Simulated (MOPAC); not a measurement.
# C3H4O3 (ethylene carbonate): PM6-DH+

Wanted: a structure relaxation of C3H4O3 (ethylene carbonate). 

Program for the calculation: MOPAC 23.2.5.

1 further run of the same task is left out (set aside as unsound or not needed).

**What was measured.**

CRC Handbook of Chemistry and Physics quotes, for the gas at 298.15 K: heat of formation -121.5 kcal/mol.

How close the calculation comes is told below.

## 1. Starting point

C3H4O3 has 10 atoms, charge 0, and is taken as a singlet. SMILES: `O=C1OCCO1`. All atoms were displaced at random from a relaxed shape. The run starts from this shape.

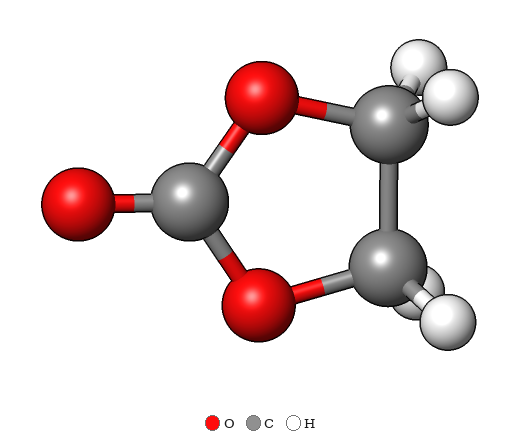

Viewed from a chosen angle; oxygen red, carbon grey, hydrogen white.

## 2. A geometry optimisation at PM6-DH+

Contents of job.mop:

```
PM6-DH+ CYCLES=300 DISP GNORM=0.05 BONDS CHARGE=0 GRADIENTS AUX(PRECISION=6) THREADS=1
job C3H4O3

O     -1.464263    -0.474179     2.215975
C     -0.816236    -0.268139     1.238062
O     -0.658537    -1.161108     0.237352
C      0.168995    -0.578974    -0.775991
C      0.527616     0.809624    -0.233730
O     -0.138691     0.859190     1.001600
H      1.053324    -1.224861    -0.910447
H     -0.410189    -0.554541    -1.741334
H      1.593868     0.972294    -0.088191
H      0.149013     1.629223    -0.897942
```

Run with:

```console
$ mopac job.mop
```

job.out:

```text
MOPAC v23.2.5
PM6-DH+ CALCULATION RESULTS
[...]
 *  GNORM      - EXIT WHEN GRADIENT NORM DROPS BELOW 0.050
[...]
           Empirical Formula: C3 H4 O3  =    10 atoms
      MOLECULAR POINT GROUP   :   C2v
[...]
 CYCLE:     1 TIME:   0.000 TIME LEFT:  2.00D  GRAD.:   115.385 HEAT: -118.9562
[...]
 CYCLE:    33 TIME:   0.008 TIME LEFT:  2.00D  GRAD.:     0.036 HEAT: -123.7713
[...]
     SCF FIELD WAS ACHIEVED
[...]
                              SUM =       -123.77128 KCAL/MOL = FINAL HEAT OF FORMATION
          TOTAL ENERGY            =      -1296.34085 EV
          ELECTRONIC ENERGY       =      -4348.52165 EV
          CORE-CORE REPULSION     =       3052.18081 EV
          COSMO AREA              =        109.80 SQUARE ANGSTROMS
          COSMO VOLUME            =         94.72 CUBIC ANGSTROMS
          GRADIENT NORM           =          0.03598          =       0.01138 PER ATOM
          IONIZATION POTENTIAL    =         11.558563 EV
          HOMO LUMO ENERGIES (EV) =        -11.559  0.266
          NO. OF FILLED LEVELS    =         17
          MOLECULAR WEIGHT        =         88.0628         POINT GROUP:  C2v
[...]
                             CARTESIAN COORDINATES
   1    O       -1.478261607    -0.488583578     2.246084143
   2    C       -0.832414714    -0.276348179     1.268199804
   3    O       -0.660183105    -1.166586101     0.218838214
   4    C        0.189001961    -0.581895331    -0.809325552
   5    C        0.541663746     0.814265489    -0.273020959
   6    O       -0.140559649     0.897794627     1.010511409
   7    H        1.049978022    -1.263705165    -0.910523543
   8    H       -0.415910292    -0.577864369    -1.731510969
   9    H        1.612340940     0.962782212    -0.053862902
  10    H        0.147675029     1.648710616    -0.877049049
           Empirical Formula: C3 H4 O3  =    10 atoms
[...]
              NET ATOMIC CHARGES AND DIPOLE CONTRIBUTIONS
  ATOM NO.   TYPE          CHARGE      No. of ELECS.   s-Pop       p-Pop
    1          O          -0.403922        6.4039     1.84796     4.55596
    2          C           0.714675        3.2853     1.06339     2.22194
    3          O          -0.408475        6.4085     1.85961     4.54887
    4          C          -0.066734        4.0667     1.12198     2.94475
    5          C          -0.066746        4.0667     1.12195     2.94479
    6          O          -0.408539        6.4085     1.85963     4.54891
    7          H           0.159952        0.8400     0.84005
    8          H           0.159921        0.8401     0.84008
    9          H           0.159919        0.8401     0.84008
   10          H           0.159951        0.8400     0.84005
 DIPOLE           X         Y         Z       TOTAL
 POINT-CHG.     3.187     1.043    -4.814     5.867
 HYBRID        -0.240    -0.078     0.361     0.440
 SUM            2.947     0.965    -4.453     5.427
[...]
 * JOB ENDED NORMALLY *
[...]
```

Run time: 0.08 s. Hardware: 1 thread of Intel Xeon Platinum 8375C at 2.90GHz (Ice Lake), shared host.

The path in brief:

```tsv
step	energy from the first frame kept (eV)	largest force (eV/Å)
0	0.0000	2.7568
2	-0.1844	0.7093
4	-0.1999	0.4497
6	-0.2074	0.1409
8	-0.2084	0.1202
10	-0.2087	0.0205
12	-0.2087	0.0109
14	-0.2088	0.0118
16	-0.2088	0.0090
18	-0.2088	0.0056
20	-0.2088	0.0040
22	-0.2088	0.0023
24	-0.2088	0.0016
26	-0.2088	0.0018
28	-0.2088	0.0020
30	-0.2088	0.0027
32	-0.2088	0.0011
```

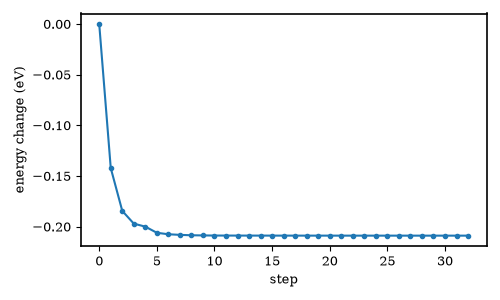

Energy along the run.

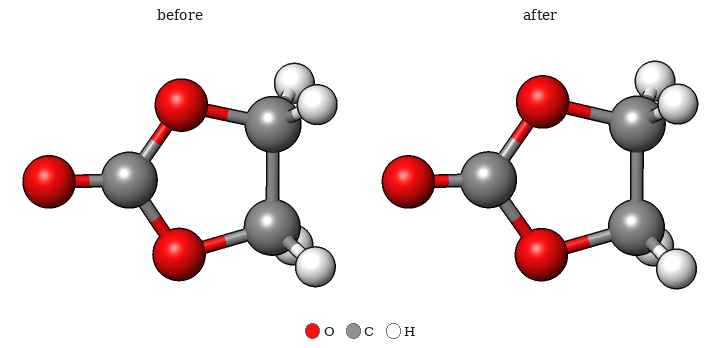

Before and after, at one scale.

After the run. Bond lengths: O1–C2 1.191 Å, C2–O3 1.387 Å, O3–C4 1.456 Å, C4–C5 1.537 Å, C2–O6 1.387 Å, C5–O6 1.456 Å, C4–H7 1.103 Å, C4–H8 1.103 Å, C5–H9 1.103 Å, C5–H10 1.103 Å. Some angles: O1–C2–O3 125.0°, O1–C2–O6 125.0°, O3–C2–O6 109.9°, C2–O3–C4 110.4°, O3–C4–C5 104.6°, C4–C5–O6 104.6°, C2–O6–C5 110.4°, O3–C4–H7 105.8°, O3–C4–H8 105.8°, C5–C4–H7 114.5°.

## 3. What came out

At PM6-DH+:

```
               quantity            value
total energy at the end     -47.63965 Eh
          dipole moment           5.43 D
            HOMO energy        -11.56 eV
            LUMO energy          0.27 eV
          HOMO–LUMO gap         11.82 eV
      dispersion energy     -1.71 kJ/mol
      heat of formation  -123.8 kcal/mol
```

What this shows: At the final geometry: Bond lengths: O1–C2 1.191 Å, C2–O3 1.387 Å, O3–C4 1.456 Å, C4–C5 1.537 Å, C2–O6 1.387 Å, C5–O6 1.456 Å, C4–H7 1.103 Å, C4–H8 1.103 Å, C5–H9 1.103 Å, C5–H10 1.103 Å. Some angles: O1–C2–O3 125.0°, O1–C2–O6 125.0°, O3–C2–O6 109.9°, C2–O3–C4 110.4°, O3–C4–C5 104.6°, C4–C5–O6 104.6°, C2–O6–C5 110.4°, O3–C4–H7 105.8°, O3–C4–H8 105.8°, C5–C4–H7 114.5°. The optimisation took 32 steps and changed the energy by -0.209 eV. The measured heat of formation at 298 K is -121.5 kcal/mol (CRC Handbook of Chemistry and Physics); the method is off by -2.3 kcal/mol.
